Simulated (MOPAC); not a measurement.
# C4H5N (SMILES C=CCC#N): PM6-DH+

What is the adiabatic ionisation energy of C4H5N at PM6-DH+? 

The calculation is run with MOPAC 23.2.5.

1 further run of the same task is left out (set aside as unsound or not needed).

**Measured values to compare with.**

CRC Handbook of Chemistry and Physics quotes, for the gas at 298.15 K: heat of formation 38.2 kcal/mol.

The runs below are set against these values where they give the same quantity.

## Step 1: The structure to begin with

The species is C4H5N (10 atoms), meant as a singlet with charge 0. As SMILES, `C=CCC#N`. All atoms were displaced at random from a relaxed shape. The run starts from this shape.

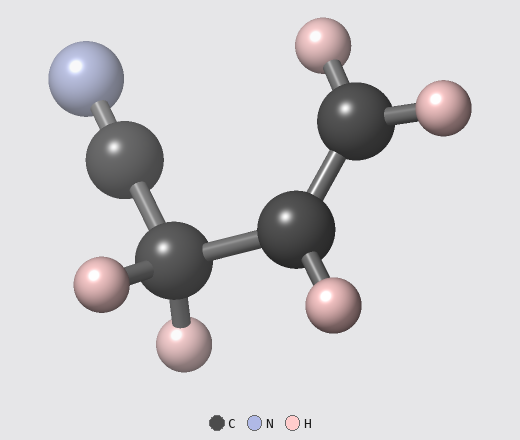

Viewed from a chosen angle; carbon dark grey, nitrogen light blue, hydrogen pink.

## Step 2: A geometry optimisation at PM6-DH+

The input, job.mop:

```
CHARGE=0 DISP BONDS EF CYCLES=300 MULLIK GNORM=0.02 PM6-DH+ AUX(PRECISION=6) THREADS=1
C4H5N charge 0

C     -1.128513 1    -0.673427 1    -0.740088 1
C     -0.339918 1    -0.748204 1     0.328816 1
C      0.717212 1     0.259390 1     0.679432 1
C      0.805979 1     1.374733 1    -0.265137 1
N      0.876571 1     2.240999 1    -1.031284 1
H     -1.094210 1     0.130759 1    -1.451530 1
H     -1.850539 1    -1.465833 1    -0.907144 1
H     -0.415783 1    -1.569080 1     1.044100 1
H      0.521078 1     0.686946 1     1.676518 1
H      1.710694 1    -0.199773 1     0.748536 1
```

Started as:

```console
$ mopac job.mop
```

job.out:

```text
MOPAC v23.2.5
PM6-DH+ CALCULATION RESULTS

 *  PM6-DH+    - CORRECT DISPERSION AND HYDROGEN BOND TERMS USING PM6-DH+
 *
 *
 *
 *                 CHARGE ON SYSTEM = 0
 *
 *
 *
 *  EF         - USE EF ROUTINE FOR MINIMUM SEARCH
 *  THREADS=1  - MULTI-THREADING NOT USED
 *  CYCLES=    - DO A MAXIMUM OF 300 STEPS
 *  GNORM      - EXIT WHEN GRADIENT NORM DROPS BELOW 0.020
 *  AUX        - OUTPUT AUXILIARY INFORMATION
 *  DISP       - PRINT DISPERSION AND HYDROGEN BOND ENERGIES
 *  BONDS      - FINAL BOND-ORDER MATRIX TO BE PRINTED
 *  MULLIK     - THE MULLIKEN ANALYSIS TO BE PERFORMED
CHARGE=0 DISP BONDS EF CYCLES=300 MULLIK GNORM=0.02 PM6-DH+ AUX(PRECISION=6) THREADS=1
 C4H5N charge 0

   ATOM   CHEMICAL          X               Y               Z
  NUMBER   SYMBOL      (ANGSTROMS)     (ANGSTROMS)     (ANGSTROMS)

     1       C         -1.12851300  *  -0.67342700  *  -0.74008800  *
     2       C         -0.33991800  *  -0.74820400  *   0.32881600  *
     3       C          0.71721200  *   0.25939000  *   0.67943200  *
     4       C          0.80597900  *   1.37473300  *  -0.26513700  *
     5       N          0.87657100  *   2.24099900  *  -1.03128400  *
     6       H         -1.09421000  *   0.13075900  *  -1.45153000  *
     7       H         -1.85053900  *  -1.46583300  *  -0.90714400  *
     8       H         -0.41578300  *  -1.56908000  *   1.04410000  *
     9       H          0.52107800  *   0.68694600  *   1.67651800  *
    10       H          1.71069400  *  -0.19977300  *   0.74853600  *

          CARTESIAN COORDINATES

    NO.       ATOM           X           Y           Z

     1         C         -1.1285     -0.6734     -0.7401
     2         C         -0.3399     -0.7482      0.3288
     3         C          0.7172      0.2594      0.6794
     4         C          0.8060      1.3747     -0.2651
     5         N          0.8766      2.2410     -1.0313
     6         H         -1.0942      0.1308     -1.4515
     7         H         -1.8505     -1.4658     -0.9071
     8         H         -0.4158     -1.5691      1.0441
     9         H          0.5211      0.6869      1.6765
    10         H          1.7107     -0.1998      0.7485

 "Third-Generation Hydrogen-Bonding Corrections for Semiempirical QM Methods and Force Fields"

           Empirical Formula: C4 H5 N  =    10 atoms

      MOLECULAR POINT GROUP   :   Cs

      RHF CALCULATION, NO. OF DOUBLY OCCUPIED LEVELS = 13

          Geometry optimization using EF

          DIAGONAL MATRIX USED AS START HESSIAN

 CYCLE:     1 TIME:   0.008 TIME LEFT:  2.00D  GRAD.:    34.707 HEAT:  40.25165
 CYCLE:     2 TIME:   0.000 TIME LEFT:  2.00D  GRAD.:    56.116 HEAT:  39.96165
 CYCLE:     3 TIME:   0.008 TIME LEFT:  2.00D  GRAD.:    28.716 HEAT:  39.73923
 CYCLE:     4 TIME:   0.000 TIME LEFT:  2.00D  GRAD.:    12.600 HEAT:  39.55172
 CYCLE:     5 TIME:   0.000 TIME LEFT:  2.00D  GRAD.:    56.667 HEAT:  39.53530
 CYCLE:     6 TIME:   0.008 TIME LEFT:  2.00D  GRAD.:    25.882 HEAT:  39.44540
 CYCLE:     7 TIME:   0.000 TIME LEFT:  2.00D  GRAD.:    20.343 HEAT:  39.41994
 CYCLE:     8 TIME:   0.000 TIME LEFT:  2.00D  GRAD.:     5.101 HEAT:  39.34196
 CYCLE:     9 TIME:   0.000 TIME LEFT:  2.00D  GRAD.:     4.234 HEAT:  39.31706
 CYCLE:    10 TIME:   0.008 TIME LEFT:  2.00D  GRAD.:     6.238 HEAT:  39.30878
 CYCLE:    11 TIME:   0.000 TIME LEFT:  2.00D  GRAD.:     4.934 HEAT:  39.30042
 CYCLE:    12 TIME:   0.000 TIME LEFT:  2.00D  GRAD.:     2.008 HEAT:  39.29231
 CYCLE:    13 TIME:   0.000 TIME LEFT:  2.00D  GRAD.:     2.133 HEAT:  39.28827
 CYCLE:    14 TIME:   0.000 TIME LEFT:  2.00D  GRAD.:     2.190 HEAT:  39.28551
 CYCLE:    15 TIME:   0.008 TIME LEFT:  2.00D  GRAD.:     1.635 HEAT:  39.28261
 CYCLE:    16 TIME:   0.000 TIME LEFT:  2.00D  GRAD.:     1.768 HEAT:  39.28067
 CYCLE:    17 TIME:   0.000 TIME LEFT:  2.00D  GRAD.:     1.153 HEAT:  39.27811
 CYCLE:    18 TIME:   0.000 TIME LEFT:  2.00D  GRAD.:     1.127 HEAT:  39.27551
 CYCLE:    19 TIME:   0.008 TIME LEFT:  2.00D  GRAD.:     0.946 HEAT:  39.27393
 CYCLE:    20 TIME:   0.000 TIME LEFT:  2.00D  GRAD.:     0.537 HEAT:  39.27263
 CYCLE:    21 TIME:   0.000 TIME LEFT:  2.00D  GRAD.:     0.353 HEAT:  39.27201
 CYCLE:    22 TIME:   0.000 TIME LEFT:  2.00D  GRAD.:     0.277 HEAT:  39.27184
 CYCLE:    23 TIME:   0.008 TIME LEFT:  2.00D  GRAD.:     0.284 HEAT:  39.27172
 CYCLE:    24 TIME:   0.000 TIME LEFT:  2.00D  GRAD.:     0.312 HEAT:  39.27164
 CYCLE:    25 TIME:   0.000 TIME LEFT:  2.00D  GRAD.:     0.275 HEAT:  39.27163
 CYCLE:    26 TIME:   0.000 TIME LEFT:  2.00D  GRAD.:     0.175 HEAT:  39.27148
 CYCLE:    27 TIME:   0.000 TIME LEFT:  2.00D  GRAD.:     0.116 HEAT:  39.27140
 CYCLE:    28 TIME:   0.008 TIME LEFT:  2.00D  GRAD.:     0.096 HEAT:  39.27139
 CYCLE:    29 TIME:   0.000 TIME LEFT:  2.00D  GRAD.:     0.097 HEAT:  39.27136
 CYCLE:    30 TIME:   0.000 TIME LEFT:  2.00D  GRAD.:     0.074 HEAT:  39.27135
 CYCLE:    31 TIME:   0.000 TIME LEFT:  2.00D  GRAD.:     0.062 HEAT:  39.27134
 CYCLE:    32 TIME:   0.008 TIME LEFT:  2.00D  GRAD.:     0.056 HEAT:  39.27134
 CYCLE:    33 TIME:   0.000 TIME LEFT:  2.00D  GRAD.:     0.061 HEAT:  39.27132
 CYCLE:    34 TIME:   0.000 TIME LEFT:  2.00D  GRAD.:     0.051 HEAT:  39.27133
 CYCLE:    35 TIME:   0.000 TIME LEFT:  2.00D  GRAD.:     0.046 HEAT:  39.27132
 CYCLE:    36 TIME:   0.000 TIME LEFT:  2.00D  GRAD.:     0.040 HEAT:  39.27132
 CYCLE:    37 TIME:   0.008 TIME LEFT:  2.00D  GRAD.:     0.043 HEAT:  39.27133
 CYCLE:    38 TIME:   0.000 TIME LEFT:  2.00D  GRAD.:     0.042 HEAT:  39.27133
 CYCLE:    39 TIME:   0.000 TIME LEFT:  2.00D  GRAD.:     0.247 HEAT:  39.27141
 CYCLE:    40 TIME:   0.000 TIME LEFT:  2.00D  GRAD.:     0.095 HEAT:  39.27134
 CYCLE:    41 TIME:   0.008 TIME LEFT:  2.00D  GRAD.:     0.091 HEAT:  39.27134
 CYCLE:    42 TIME:   0.000 TIME LEFT:  2.00D  GRAD.:     0.068 HEAT:  39.27133
 CYCLE:    43 TIME:   0.000 TIME LEFT:  2.00D  GRAD.:     0.048 HEAT:  39.27133
 CYCLE:    44 TIME:   0.000 TIME LEFT:  2.00D  GRAD.:     0.044 HEAT:  39.27132

 HEAT OF FORMATION IS ESSENTIALLY STATIONARY

 -------------------------------------------------------------------------------
 CHARGE=0 DISP BONDS EF CYCLES=300 MULLIK GNORM=0.02 PM6-DH+ AUX(PRECISION=6) THREADS=1
 C4H5N charge 0

     GEOMETRY OPTIMISED USING EIGENVECTOR FOLLOWING (EF).
     SCF FIELD WAS ACHIEVED

                              PM6-DH+ CALCULATION

          FINAL HEAT OF FORMATION =         39.27132 KCAL/MOL =     164.31122 KJ/MOL

          TOTAL ENERGY            =     -16974.96458 KCAL/MOL = ELECTRONIC ENERGY + CORE-CORE REPULSION
          ENERGY OF ATOMS         =      17014.79740 KCAL/MOL
                              SUM =         39.83282 KCAL/MOL
          DISPERSION ENERGY       =         -0.56150 KCAL/MOL
                              SUM =         39.27132 KCAL/MOL = FINAL HEAT OF FORMATION

          TOTAL ENERGY            =       -736.10413 EV
          ELECTRONIC ENERGY       =      -2509.26972 EV
          CORE-CORE REPULSION     =       1773.16558 EV
          COSMO AREA              =        114.96 SQUARE ANGSTROMS
          COSMO VOLUME            =        100.15 CUBIC ANGSTROMS

          GRADIENT NORM           =          0.04365          =       0.01380 PER ATOM
          IONIZATION POTENTIAL    =         10.707104 EV
          HOMO LUMO ENERGIES (EV) =        -10.707  0.690
          NO. OF FILLED LEVELS    =         13
          MOLECULAR WEIGHT        =         67.0902         POINT GROUP:  Cs

          MOLECULAR DIMENSIONS (Angstroms)

            Atom       Atom       Distance
            H     7    N     5     4.64741
            H     6    H     9     3.33653
            H     9    H    10     1.71555

          SCF CALCULATIONS        =         49

          WALL-CLOCK TIME         =      0.094 SECONDS
          COMPUTATION TIME        =      0.097 SECONDS

   ATOM   CHEMICAL          X               Y               Z
  NUMBER   SYMBOL      (ANGSTROMS)     (ANGSTROMS)     (ANGSTROMS)

     1       C         -1.14037300  *  -0.70277547  *  -0.73051557  *
     2       C         -0.33812326  *  -0.74318924  *   0.32934570  *
     3       C          0.71480705  *   0.27699475  *   0.66889855  *
     4       C          0.81175684  *   1.38037643  *  -0.27234003  *
     5       N          0.89652123  *   2.26125815  *  -1.01546751  *
     6       H         -1.12707284  *   0.07883399  *  -1.47937845  *
     7       H         -1.88458378  *  -1.46127108  *  -0.93381034  *
     8       H         -0.39222930  *  -1.55733544  *   1.05725448  *
     9       H          0.51440791  *   0.68413090  *   1.69293734  *
    10       H          1.70944903  *  -0.23311525  *   0.74086971  *

                             CARTESIAN COORDINATES

   1    C       -1.140373002    -0.702775473    -0.730515568
   2    C       -0.338123265    -0.743189236     0.329345700
   3    C        0.714807049     0.276994753     0.668898555
   4    C        0.811756838     1.380376428    -0.272340029
   5    N        0.896521234     2.261258153    -1.015467506
   6    H       -1.127072835     0.078833990    -1.479378452
   7    H       -1.884583785    -1.461271083    -0.933810338
   8    H       -0.392229303    -1.557335444     1.057254479
   9    H        0.514407912     0.684130901     1.692937342
  10    H        1.709449030    -0.233115251     0.740869711

           Empirical Formula: C4 H5 N  =    10 atoms

      MOLECULAR POINT GROUP   :   Cs

                  EIGENVALUES
 -31.63457 -28.66299 -25.52649 -20.76556 -17.59675 -16.54571 -16.00716 -14.60461
 -13.37846 -12.98943 -12.73941 -12.35214 -10.70710   0.68998   1.25166   1.33478
   2.88011   3.50009   4.54399   4.83648   5.15329   5.47248   5.71541   5.95776
   6.15963

              NET ATOMIC CHARGES AND DIPOLE CONTRIBUTIONS

  ATOM NO.   TYPE          CHARGE      No. of ELECS.   s-Pop       p-Pop
    1          C          -0.333247        4.3332     1.12027     3.21298
    2          C          -0.091853        4.0919     1.10388     2.98797
    3          C          -0.270492        4.2705     1.07394     3.19655
    4          C           0.090647        3.9094     1.13132     2.77804
    5          N          -0.223536        5.2235     1.81043     3.41311
    6          H           0.164899        0.8351     0.83510
    7          H           0.157333        0.8427     0.84267
    8          H           0.142781        0.8572     0.85722
    9          H           0.181689        0.8183     0.81831
   10          H           0.181779        0.8182     0.81822
 DIPOLE           X         Y         Z       TOTAL
 POINT-CHG.    -0.208    -2.450     2.099     3.233
 HYBRID         0.031    -0.323     0.351     0.478
 SUM           -0.177    -2.774     2.449     3.705

          ATOMIC ORBITAL ELECTRON POPULATIONS

     Atom    s        px        py        pz
    1  C   1.12027   1.04733   1.12184   1.04381
    2  C   1.10388   0.96146   1.00399   1.02253
    3  C   1.07394   1.11719   1.00992   1.06944
    4  C   1.13132   0.91845   0.92968   0.92990
    5  N   1.81043   1.10137   1.16664   1.14509
    6  H   0.83510
    7  H   0.84267
    8  H   0.85722
    9  H   0.81831
   10  H   0.81822

          BONDING CONTRIBUTION OF EACH M.O.

  1.5596  1.9110  1.9411  1.8659  1.8312  1.8978  1.9489  1.9155  1.7605  1.9456
  1.4702  1.6493  1.9834 -2.0099 -1.9961 -1.9936 -2.0210 -1.9843 -1.9421 -1.9304
 -1.9315 -1.9998 -1.9450 -1.9637 -1.9626

            (VALENCIES)   BOND ORDERS

     1  C     (3.949)     2  C 1.992     7  H 0.963     6  H 0.962    10  H 0.010

     2  C     (3.970)     1  C 1.992     3  C 0.995     8  H 0.963     5  N 0.014

     3  C     (3.939)     4  C 1.007     2  C 0.995     9  H 0.939    10  H 0.939     5  N 0.036     7  H 0.011

     4  C     (3.953)     5  N 2.930     3  C 1.007

     5  N     (3.007)     4  C 2.930     3  C 0.036     2  C 0.014    10  H 0.012     9  H 0.012

     6  H     (0.973)     1  C 0.962

     7  H     (0.975)     1  C 0.963     3  C 0.011

     8  H     (0.980)     2  C 0.963

     9  H     (0.967)     3  C 0.939     5  N 0.012

    10  H     (0.967)     3  C 0.939     5  N 0.012     1  C 0.010

           MULLIKEN POPULATION ANALYSIS

        MULLIKEN POPULATIONS AND CHARGES

      NO.  ATOM   POPULATION      CHARGE
        1    C     4.426638     -0.426638
        2    C     4.132646     -0.132646
        3    C     4.358439     -0.358439
        4    C     3.844304      0.155696
        5    N     5.302996     -0.302996
        6    H     0.784176      0.215824
        7    H     0.795139      0.204861
        8    H     0.811422      0.188578
        9    H     0.772162      0.227838
       10    H     0.772078      0.227922

          Chemical-Potential Equalization

          Energy                    =  -1.1871298138421431   kcal/mol
          Pot(1)                    =   0.0144242690325339   eV
          Dipole correction(1)      =  -0.0269631583435322   au

 *                    *
 * JOB ENDED NORMALLY *
 *                    *

 TOTAL JOB TIME:             0.09 SECONDS

 == MOPAC DONE ==
```

Run time: 0.12 s. Hardware: 1 thread of Arm Neoverse N1, shared host.

Steps, from the record of the run:

| step | energy from the first frame kept (eV) | largest force (eV/Å) |
| --- | --- | --- |
| 0 | 0.0000 | 0.8737 |
| 2 | -0.0222 | 0.8728 |
| 4 | -0.0311 | 1.7583 |
| 6 | -0.0361 | 0.5083 |
| 8 | -0.0405 | 0.0807 |
| 10 | -0.0412 | 0.1321 |
| 12 | -0.0418 | 0.0656 |
| 14 | -0.0420 | 0.0447 |
| 16 | -0.0422 | 0.0251 |
| 18 | -0.0424 | 0.0201 |
| 20 | -0.0425 | 0.0063 |
| 22 | -0.0425 | 0.0060 |
| 24 | -0.0425 | 0.0058 |
| 26 | -0.0425 | 0.0030 |
| 28 | -0.0425 | 0.0022 |
| 30 | -0.0425 | 0.0017 |
| 32 | -0.0425 | 0.0016 |
| 34 | -0.0425 | 0.0015 |
| 36 | -0.0425 | 0.0012 |
| 38 | -0.0425 | 0.0065 |
| 40 | -0.0425 | 0.0025 |
| 42 | -0.0425 | 0.0014 |
| 43 | -0.0425 | 0.0012 |

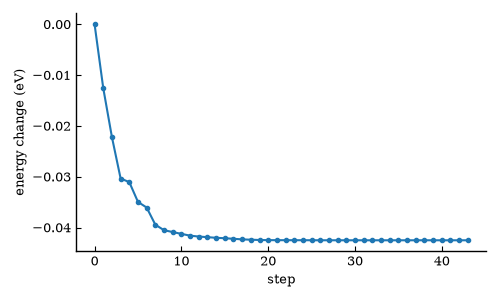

Energy along the run.

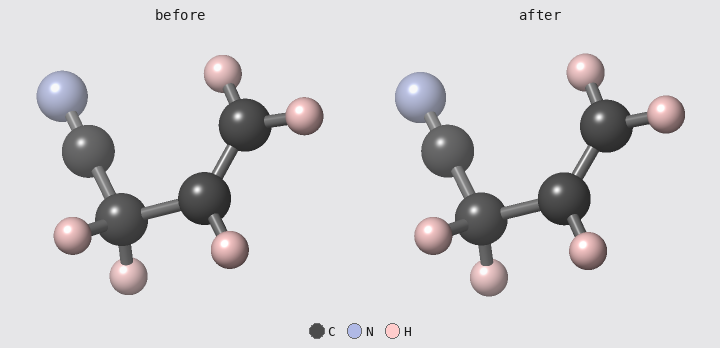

Before and after, at one scale.

After the run. Bond lengths: C1–C2 1.330 Å, C2–C3 1.505 Å, C3–C4 1.454 Å, C4–N5 1.156 Å, C1–H6 1.083 Å, C1–H7 1.082 Å, C2–H8 1.093 Å, C3–H9 1.120 Å, C3–H10 1.120 Å. Some angles: C1–C2–C3 125.5°, C2–C3–C4 114.5°, C3–C4–N5 179.5°, C1–C2–H8 121.6°, C3–C2–H8 112.9°, C2–C1–H6 124.5°, C2–C1–H7 122.9°, C2–C3–H9 109.1°, C2–C3–H10 109.1°, C4–C3–H9 109.1°.

(Part 1 of 2 ends here.)
